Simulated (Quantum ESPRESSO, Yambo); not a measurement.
## NaF (Villiaumite): G0W0 in Yambo against the screening cutoff

Wanted: the cheapest screening cutoff that holds the gap of NaF (Villiaumite).

Program: Yambo 5.3.0. Level of theory: PBE and many-body steps on it, plane waves. Results are calculated unless marked as measured.

The database entry behind the starting cell differs from later determinations by our own check (0.1 to 0.3 % short, probably kX units), so it need not match the best structure at ambient conditions.

### 1. The starting structure

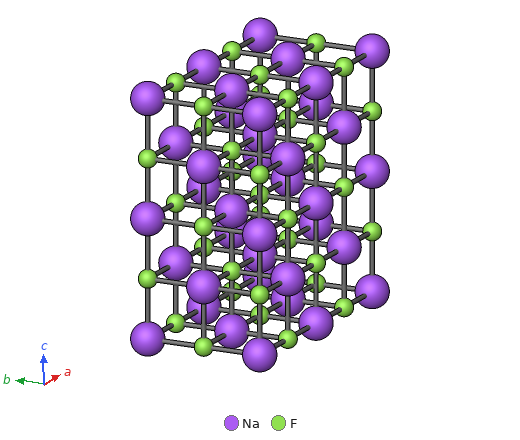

The starting structure, seen from a free direction (sodium purple, fluorine green). 2×1×2 cells are drawn. This picture shows the conventional cell, with its axes. Some periodic images of atoms are drawn too.

Coordinates:

```
Na F
1.0
     0.00000    2.31000    2.31000
     2.31000    0.00000    2.31000
     2.31000    2.31000    0.00000
Na F
1 1
Cartesian
  0.0000 0.0000 0.0000
  2.3100 2.3100 2.3100
```

The cell and positions come from the Crystallography Open Database and are kept as given unless a step says otherwise.

### 2. 3.25 Ha

This step: Yambo 5.3.0; G0W0 on PBE, plane waves, norm-conserving pseudopotentials.

G0W0 replaces the xc potential by the self-energy, built once from these orbitals. Only a window of levels is corrected, while the sums run over the empty bands that the input names.

Contents of gw7.in:

```
HF_and_locXC
gw0
dyson
ppa
em1d
rim_cut
RandQpts= 1000000
RandGvec= 1 RL
EXXRLvcs= 76 Ry
VXCRLvcs= 304 Ry
Chimod= "HARTREE"
% BndsRnXp
 1 | 81 |
%
NGsBlkXp= 6.5 Ry
% LongDrXp
 1 | 1 | 1 |
%
% GbndRnge
 1 | 81 |
%
DysSolver= "n"
ExtendOut
PPAPntXp= 27.21138 eV
% QPkrange
 1 | 1 | 7 | 10 |
%
```

Started as:

```sh
> OMP_NUM_THREADS=1 mpirun -n 4 yambo -F gw7.in -J gw7 -C gw7 > gw7.log
```

What it wrote:

```text
 Yambo, version 5.3.0

 [02] CORE Variables Setup
 =========================

  [... cell, symmetries and grids as in the set-up ...]

  [02.05] Energies & Occupations
  ==============================

  [X] === General ===
  [X] Electronic Temperature                        :  0.000000  0.000000 [eV K]
  [X] Bosonic    Temperature                        :  0.000000  0.000000 [eV K]
  [X] Finite Temperature mode                       : no
  [X] El. density                                   :  0.64901E+24 [cm-3]
  [X] Fermi Level                                   :  0.999133 [eV]

  [X] === Gaps and Widths ===
  [X] Conduction Band Min                           :  6.389538 [eV]
  [X] Valence Band Max                              :  0.000000 [eV]
  [X] Filled Bands                                  :   8
  [X] Empty Bands                                   :    9  298
  [X] Direct Gap                                    :  6.389538 [eV]
  [X] Direct Gap localized at k                     :  1
  [X] Indirect Gap                                  :  6.389538 [eV]
  [X] Indirect Gap between kpts                     :  1  1
  [X] Last valence band width                       :  0.572771 [eV]
  [X] 1st conduction band width                     :  6.932249 [eV]

 [03] Transferred momenta grid and indexing
 ==========================================

 IBZ Q-points                                      :   8
 BZ  Q-points                                      :   64

 K/Q-points units:
 rlu = crystal or reduced units; cc = cartesian coordinates; iku = interal k-units

 Q [1]          [rlu]:  0.000000  0.000000  0.000000
 Q [2]          [rlu]: -0.32585E-20 -0.32585E-20  0.25000
 Q [3]          [rlu]: -0.72449E-16  0.10818E-16 -0.50000
 Q [4]          [rlu]:  0.28945E-16  0.25000      0.25000
 Q [5]          [rlu]:  0.44697E-16  0.25000      0.50000
 Q [6]          [rlu]:  0.49384E-16  0.25000     -0.25000
 Q [7]          [rlu]: -0.57890E-16 -0.50000     -0.50000
 Q [8]          [rlu]:  0.250000 -0.500000 -0.250000

 [04] Coloumb potential Random Integration (RIM)
 ===============================================

  [04.01] RIM initialization
  ==========================

  * Diagonal components only detected *

  8 x (sBL volume)        :  0.186375 [a.u.]
  sBZ random points       :  1000000
  Points outside the sBZ  :   7987327
  RL volume               :  1.490998 [a.u.]
  Integrated volume       :  1.493364 [a.u.]

  [04.02] RIM integrals
  =====================

  Gamma point sphere radius             :  0.103613 [a.u.]
  Points outside the sphere             :   799513
  [Int_sBZ(q=0) 1/q^2]*(Vol_sBZ)^(-1/3) =:  7.764325
                                 should be <:  7.795600

  Summary of Coulomb integrals for non-metallic bands |Q|[au] RIM/Bare

  Q [1] 0.100000E-4 0.995988 * Q [2] 0.311630 1.066317
  Q [4] 0.359840 1.064767 * Q [6] 0.508890 1.027506
  Q [5] 0.596727 1.020475 * Q [3] 0.623261 1.018268
  Q [7] 0.719679 1.014976 * Q [8] 0.804626 1.011959

 [05] Dipoles
 ============

  [05.01] Setup: observables and procedures
  =========================================

 [06] Dynamic Dielectric Matrix (PPA)
 ====================================

 [WR./gw7//ndb.pp]---------------------------------------------------------------
  Brillouin Zone Q/K grids (IBZ/BZ)                :    8   64    8   64
  RL vectors                                       :  2421 [WF]
  Coulomb cutoff potential                         : none
  Electronic Temperature                           :  0.000000 [K]
  Bosonic    Temperature                           :  0.000000 [K]
  PPA    diel. fun.  energies                      : Perdew, Burke & Ernzerhof(X)+Perdew, Burke & Ernzerhof(C)
  wavefunctions                                    : Perdew, Burke & Ernzerhof(X)+Perdew, Burke & Ernzerhof(C)
  Global Gauge                                     : length
  X matrix size                                    :   59
  X band range                                     :    1   81
  X e/h energy range                               : -1.000000 -1.000000 [eV]
  X Time ordering                                  : R
  X Hxc Kernel                                     : HARTREE
  X Drude frequency                                :  0.000000  0.000000
  X poles                                          :  100.0000 [o/o]
  RL vectors in the sum                            :  2421
  [r,Vnl] included                                 : yes
  Field direction                                  :  0.577350E-5  0.577350E-5  0.577350E-5
  BZ energy Double Grid                            : no
  BZ energy DbGd points                            : 0
  BZ Q point size factor                           : -1.000000
  X Optical Averaged directions                    : none

 [07] Local Exchange-Correlation + Non-Local Fock
 ================================================

 [VXC] Plane waves :  14841
 [EXS] Plane waves :  1893

 QP @ state[ 1 ] K range:  1  1
 QP @ state[ 1 ] b range:   7  10

 [xc] Functional : Perdew, Burke & Ernzerhof(X)+Perdew, Burke & Ernzerhof(C)
 [xc] LIBXC used to calculate xc functional
  PP Number of Atomic Species                      :  2
  NLCC RL compoments                               :  14841
  PP Number of Atomic Species                      :  2
  NLCC RL compoments                               :  14841

 [xc] E_xc :  -11.60150 [Ha]
      E_xc :  -23.20301 [Ry]

  Local XC kind (lXC) : Perdew, Burke & Ernzerhof(X)+Perdew, Burke & Ernzerhof(C)
  Non-Local XC kind (nlXC) : Hartree-Fock

  Corrections @ K [1] :  [eV]
 <7|nlXC|7> = -30.11361  0.12878E-16 <7|lXC|7> = -22.50818  0.23604E-16
 <8|nlXC|8> = -30.11371 -0.97393E-17 <8|lXC|8> = -22.50818  0.94408E-16
 <9|nlXC|9> = -5.315461  0.27048E-18 <9|lXC|9> = -9.464772 -0.33343E-19
 <10|nlXC|10> = -2.175594 -0.36719E-18 <10|lXC|10> = -7.168824 -0.94405E-16

 [08] Dyson equation: Newton solver
 ==================================

  [08.01] G0W0 (W PPA)
  ====================

  [  GW  ] Bands range     :    1   81
  [GW/PPA] G damping       :  0.100000 [eV]

  QP @ state[ 1 ] K range:  1  1
  QP @ state[ 1 ] b range:   7  10

   Sc/G bands                                       :    1   81
   Sc/G damping                                     :  0.100000 ev
   Sc bands terminator                              : no
   Sx RL components                                 :  1893

   QP @ state[ 1 ] K range                          :  1  1
   QP @ state[ 1 ] b range                          :   7  10
   GF energies kind                                 : Perdew, Burke & Ernzerhof(X)+Perdew, Burke & Ernzerhof(C)
   GF WF`s kind                                     : Perdew, Burke & Ernzerhof(X)+Perdew, Burke & Ernzerhof(C)
   Xs energies kind                                 : Perdew, Burke & Ernzerhof(X)+Perdew, Burke & Ernzerhof(C)
   Xs WF`s kind                                     : Perdew, Burke & Ernzerhof(X)+Perdew, Burke & Ernzerhof(C)

 [11] Game Over & Game summary
```

Wall time 9.5 s (4 MPI ranks of Arm Neoverse V1, shared host); peak memory 1.2 GiB.

Numbers from this step:

```yaml
g0w0_gap_on_the_points_computed: 10.36 eV
starting_gap_on_the_mesh: 6.390 eV
k_of_the_valence_top: 0, 0, 0
k_of_the_conduction_bottom: 0, 0, 0
least_direct_g0w0_gap_on_the_computed_points: 10.36 eV
z_at_the_valence_top: 0.8298
z_at_the_conduction_bottom: 0.9057
```

The gap on the mesh goes from 6.39 eV to 10.36 eV, a correction of +3.97 eV.

### 3. 5.25 Ha

Contents of gw8.in:

```
HF_and_locXC
gw0
dyson
ppa
em1d
rim_cut
RandQpts= 1000000
RandGvec= 1 RL
EXXRLvcs= 76 Ry
VXCRLvcs= 304 Ry
Chimod= "HARTREE"
% BndsRnXp
 1 | 81 |
%
NGsBlkXp= 10.5 Ry
% LongDrXp
 1 | 1 | 1 |
%
% GbndRnge
 1 | 81 |
%
DysSolver= "n"
ExtendOut
PPAPntXp= 27.21138 eV
% QPkrange
 1 | 1 | 7 | 10 |
%
```

Started as:

```sh
> OMP_NUM_THREADS=1 mpirun -n 4 yambo -F gw8.in -J gw8 -C gw8 > gw8.log
```

What it wrote:

```text
 Yambo, version 5.3.0

 [02] CORE Variables Setup
 =========================

  [... cell, symmetries and grids as in the set-up ...]

  [02.05] Energies & Occupations
  ==============================

  [X] === General ===
  [X] Electronic Temperature                        :  0.000000  0.000000 [eV K]
  [X] Bosonic    Temperature                        :  0.000000  0.000000 [eV K]
  [X] Finite Temperature mode                       : no
  [X] El. density                                   :  0.64901E+24 [cm-3]
  [X] Fermi Level                                   :  0.999133 [eV]

  [X] === Gaps and Widths ===
  [X] Conduction Band Min                           :  6.389538 [eV]
  [X] Valence Band Max                              :  0.000000 [eV]
  [X] Filled Bands                                  :   8
  [X] Empty Bands                                   :    9  298
  [X] Direct Gap                                    :  6.389538 [eV]
  [X] Direct Gap localized at k                     :  1
  [X] Indirect Gap                                  :  6.389538 [eV]
  [X] Indirect Gap between kpts                     :  1  1
  [X] Last valence band width                       :  0.572771 [eV]
  [X] 1st conduction band width                     :  6.932249 [eV]

 [03] Transferred momenta grid and indexing
 ==========================================

 IBZ Q-points                                      :   8
 BZ  Q-points                                      :   64

 K/Q-points units:
 rlu = crystal or reduced units; cc = cartesian coordinates; iku = interal k-units

 Q [1]          [rlu]:  0.000000  0.000000  0.000000
 Q [2]          [rlu]: -0.32585E-20 -0.32585E-20  0.25000
 Q [3]          [rlu]: -0.72449E-16  0.10818E-16 -0.50000
[...]
================================================

 [VXC] Plane waves :  14841
 [EXS] Plane waves :  1893

 QP @ state[ 1 ] K range:  1  1
 QP @ state[ 1 ] b range:   7  10

 [xc] Functional : Perdew, Burke & Ernzerhof(X)+Perdew, Burke & Ernzerhof(C)
 [xc] LIBXC used to calculate xc functional
  PP Number of Atomic Species                      :  2
  NLCC RL compoments                               :  14841
  PP Number of Atomic Species                      :  2
  NLCC RL compoments                               :  14841

 [xc] E_xc :  -11.60150 [Ha]
      E_xc :  -23.20301 [Ry]

  Local XC kind (lXC) : Perdew, Burke & Ernzerhof(X)+Perdew, Burke & Ernzerhof(C)
  Non-Local XC kind (nlXC) : Hartree-Fock

  Corrections @ K [1] :  [eV]
 <7|nlXC|7> = -30.11361  0.12878E-16 <7|lXC|7> = -22.50818  0.23604E-16
 <8|nlXC|8> = -30.11371 -0.97393E-17 <8|lXC|8> = -22.50818  0.94408E-16
 <9|nlXC|9> = -5.315461  0.27048E-18 <9|lXC|9> = -9.464772 -0.33343E-19
 <10|nlXC|10> = -2.175594 -0.36719E-18 <10|lXC|10> = -7.168824 -0.94405E-16

 [08] Dyson equation: Newton solver
 ==================================

  [08.01] G0W0 (W PPA)
  ====================

  [  GW  ] Bands range     :    1   81
  [GW/PPA] G damping       :  0.100000 [eV]

  QP @ state[ 1 ] K range:  1  1
  QP @ state[ 1 ] b range:   7  10

   Sc/G bands                                       :    1   81
   Sc/G damping                                     :  0.100000 ev
   Sc bands terminator                              : no
   Sx RL components                                 :  1893

   QP @ state[ 1 ] K range                          :  1  1
   QP @ state[ 1 ] b range                          :   7  10
   GF energies kind                                 : Perdew, Burke & Ernzerhof(X)+Perdew, Burke & Ernzerhof(C)
   GF WF`s kind                                     : Perdew, Burke & Ernzerhof(X)+Perdew, Burke & Ernzerhof(C)
   Xs energies kind                                 : Perdew, Burke & Ernzerhof(X)+Perdew, Burke & Ernzerhof(C)
   Xs WF`s kind                                     : Perdew, Burke & Ernzerhof(X)+Perdew, Burke & Ernzerhof(C)

 [11] Game Over & Game summary
```

Wall time 12 s (4 MPI ranks); peak memory 1.2 GiB; 45 s of CPU time.

Numbers from this step:

* G0W0 gap on the points computed: 10.40 eV
* starting gap on the mesh: 6.390 eV
* k of the valence top: 0, 0, 0
* k of the conduction bottom: 0, 0, 0
* least direct G0W0 gap on the computed points: 10.40 eV
* Z at the valence top: 0.8249
* Z at the conduction bottom: 0.9049

Against the run before, the gap moves by +0.042 eV.

### 4. 10.5 Ha

Contents of gw9.in:

```
HF_and_locXC
gw0
dyson
ppa
em1d
rim_cut
RandQpts= 1000000
RandGvec= 1 RL
EXXRLvcs= 76 Ry
VXCRLvcs= 304 Ry
Chimod= "HARTREE"
% BndsRnXp
 1 | 81 |
%
NGsBlkXp= 21 Ry
% LongDrXp
 1 | 1 | 1 |
%
% GbndRnge
 1 | 81 |
%
DysSolver= "n"
ExtendOut
PPAPntXp= 27.21138 eV
% QPkrange
 1 | 1 | 7 | 10 |
%
```

Started as:

```sh
> OMP_NUM_THREADS=1 mpirun -n 4 yambo -F gw9.in -J gw9 -C gw9 > gw9.log
```

What it wrote:

```text
 Yambo, version 5.3.0

 [02] CORE Variables Setup
 =========================

  [... cell, symmetries and grids as in the set-up ...]

  [02.05] Energies & Occupations
  ==============================

  [X] === General ===
  [X] Electronic Temperature                        :  0.000000  0.000000 [eV K]
  [X] Bosonic    Temperature                        :  0.000000  0.000000 [eV K]
  [X] Finite Temperature mode                       : no
  [X] El. density                                   :  0.64901E+24 [cm-3]
[...]
Sx RL components                                 :  1893

   QP @ state[ 1 ] K range                          :  1  1
   QP @ state[ 1 ] b range                          :   7  10
   GF energies kind                                 : Perdew, Burke & Ernzerhof(X)+Perdew, Burke & Ernzerhof(C)
   GF WF`s kind                                     : Perdew, Burke & Ernzerhof(X)+Perdew, Burke & Ernzerhof(C)
   Xs energies kind                                 : Perdew, Burke & Ernzerhof(X)+Perdew, Burke & Ernzerhof(C)
   Xs WF`s kind                                     : Perdew, Burke & Ernzerhof(X)+Perdew, Burke & Ernzerhof(C)

 [11] Game Over & Game summary
```

Run time: 37 s. Hardware: 4 MPI ranks; peak memory 1.2 GiB.

Numbers from this step:

```
G0W0 gap on the points computed              : 10.44 eV
starting gap on the mesh                     : 6.390 eV
k of the valence top                         : 0, 0, 0
k of the conduction bottom                   : 0, 0, 0
least direct G0W0 gap on the computed points : 10.44 eV
```

Against the run before, the gap moves by +0.032 eV.

### 5. 13 Ha

Contents of gw10.in:

```
HF_and_locXC
gw0
dyson
ppa
em1d
rim_cut
RandQpts= 1000000
RandGvec= 1 RL
EXXRLvcs= 76 Ry
VXCRLvcs= 304 Ry
Chimod= "HARTREE"
% BndsRnXp
 1 | 81 |
%
NGsBlkXp= 26 Ry
% LongDrXp
 1 | 1 | 1 |
%
% GbndRnge
 1 | 81 |
%
DysSolver= "n"
ExtendOut
PPAPntXp= 27.21138 eV
% QPkrange
 1 | 1 | 7 | 10 |
%
```

Started as:

```sh
> OMP_NUM_THREADS=1 mpirun -n 4 yambo -F gw10.in -J gw10 -C gw10 > gw10.log
```

What it wrote:

```text
 Yambo, version 5.3.0

 [02] CORE Variables Setup
 =========================

  [... cell, symmetries and grids as in the set-up ...]

  [02.05] Energies & Occupations
  ==============================

  [X] === General ===
  [X] Electronic Temperature                        :  0.000000  0.000000 [eV K]
  [X] Bosonic    Temperature                        :  0.000000  0.000000 [eV K]
  [X] Finite Temperature mode                       : no
  [X] El. density                                   :  0.64901E+24 [cm-3]
[...]
Sx RL components                                 :  1893

   QP @ state[ 1 ] K range                          :  1  1
   QP @ state[ 1 ] b range                          :   7  10
   GF energies kind                                 : Perdew, Burke & Ernzerhof(X)+Perdew, Burke & Ernzerhof(C)
   GF WF`s kind                                     : Perdew, Burke & Ernzerhof(X)+Perdew, Burke & Ernzerhof(C)
   Xs energies kind                                 : Perdew, Burke & Ernzerhof(X)+Perdew, Burke & Ernzerhof(C)
   Xs WF`s kind                                     : Perdew, Burke & Ernzerhof(X)+Perdew, Burke & Ernzerhof(C)

 [11] Game Over & Game summary
```

Run time: 53 s. Hardware: 4 MPI ranks; peak memory 1.2 GiB.

Numbers from this step:

| Item | Value |
| --- | --- |
| G0W0 gap on the points computed | 10.44 eV |
| starting gap on the mesh | 6.390 eV |
| k of the valence top | 0, 0, 0 |
| k of the conduction bottom | 0, 0, 0 |
| least direct G0W0 gap on the computed points | 10.44 eV |

Against the run before, the gap moves by +0.0004 eV.

### 6. 16.25 Ha

Contents of gw11.in:

```
HF_and_locXC
gw0
dyson
ppa
em1d
rim_cut
RandQpts= 1000000
RandGvec= 1 RL
EXXRLvcs= 76 Ry
VXCRLvcs= 304 Ry
Chimod= "HARTREE"
% BndsRnXp
 1 | 81 |
%
NGsBlkXp= 32.5 Ry
% LongDrXp
 1 | 1 | 1 |
%
% GbndRnge
 1 | 81 |
%
DysSolver= "n"
ExtendOut
PPAPntXp= 27.21138 eV
% QPkrange
 1 | 1 | 7 | 10 |
%
```

Started as:

```sh
> OMP_NUM_THREADS=1 mpirun -n 4 yambo -F gw11.in -J gw11 -C gw11 > gw11.log
```

What it wrote:

```text
 Yambo, version 5.3.0

 [02] CORE Variables Setup
 =========================

  [... cell, symmetries and grids as in the set-up ...]

  [02.05] Energies & Occupations
  ==============================

  [X] === General ===
  [X] Electronic Temperature                        :  0.000000  0.000000 [eV K]
  [X] Bosonic    Temperature                        :  0.000000  0.000000 [eV K]
  [X] Finite Temperature mode                       : no
  [X] El. density                                   :  0.64901E+24 [cm-3]
[...]
Sx RL components                                 :  1893

   QP @ state[ 1 ] K range                          :  1  1
   QP @ state[ 1 ] b range                          :   7  10
   GF energies kind                                 : Perdew, Burke & Ernzerhof(X)+Perdew, Burke & Ernzerhof(C)
   GF WF`s kind                                     : Perdew, Burke & Ernzerhof(X)+Perdew, Burke & Ernzerhof(C)
   Xs energies kind                                 : Perdew, Burke & Ernzerhof(X)+Perdew, Burke & Ernzerhof(C)
   Xs WF`s kind                                     : Perdew, Burke & Ernzerhof(X)+Perdew, Burke & Ernzerhof(C)

 [11] Game Over & Game summary
```

It took 97 s on 4 MPI ranks; peak memory 1.2 GiB; 6.4 min of CPU time.

This step gave:

* G0W0 gap on the points computed: 10.44 eV
* starting gap on the mesh: 6.390 eV
* k of the valence top: 0, 0, 0
* k of the conduction bottom: 0, 0, 0
* least direct G0W0 gap on the computed points: 10.44 eV

Against the run before, the gap moves by −0.0002 eV.

### 7. Side by side

Times are wall times on 4 MPI ranks of Arm Neoverse V1, shared host, good to a factor of about two.

```
     run   mesh  bands  screening cutoff (eV)  DFT gap (eV)  gap on the mesh (eV)  direct (eV)   time
 3.25 Ha  4×4×4     81                   88.4         6.390                10.361       10.361  9.5 s
 5.25 Ha  4×4×4     81                  142.9         6.390                10.403       10.403   12 s
 10.5 Ha  4×4×4     81                  285.7         6.390                10.436       10.436   37 s
   13 Ha  4×4×4     81                  353.7         6.390                10.436       10.436   53 s
16.25 Ha  4×4×4     81                  442.2         6.390                10.436       10.436   97 s
```

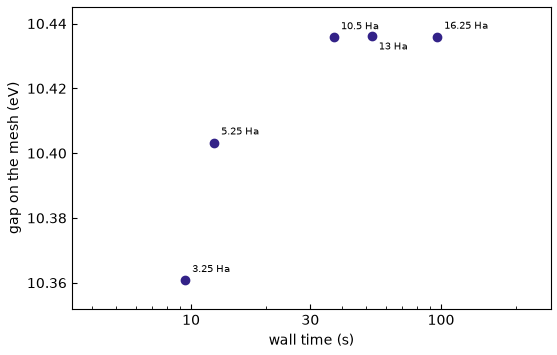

Result against wall time.

### 8. Results

- 3.25 Ha: 10.361 eV
- 5.25 Ha: 10.403 eV
- 10.5 Ha: 10.436 eV
- 13 Ha: 10.436 eV
- 16.25 Ha: 10.436 eV
- known limits: not at the basis limit; coarse k mesh

What this shows: The setting moved: screening cutoff. From 3.25 Ha to 16.25 Ha the gap moves by +0.08 eV, for 10 times the time. It holds to 0.03 eV from 10.5 Ha on. Bands and screening cutoff are coupled, so a series along one setting does not show full convergence. Bands and cutoff are finite, so the gap is not at the basis limit. The miss can reach some tenths of an eV and take either sign; the mesh is an error of its own. In the G0W0 runs levels were corrected at 1 k point alone, so a gap called «on the mesh» is the least over those, and an edge elsewhere would be missed. The 4×4×4 mesh is coarse for this cell, which bears on the long-range parts of exchange and screening.

[Paths, hosts, dates, memory and timing lines, banners, echoed tables and standing remarks are left out of the program output.]

[Logs are printed without paths, hosts, clocks, repeated set-up lines and the standing remarks that a program may print on its own settings, such as how far it seeks lower states.]

[Runs of the session that timed out or met a known fault of the program may be left out.]

[Hosts, paths, dates, database ids (printed as entryN), source tags and the programs' standing remarks are cut or masked in the printed files.]

[This study's Quantum ESPRESSO runs used version 7.5.]
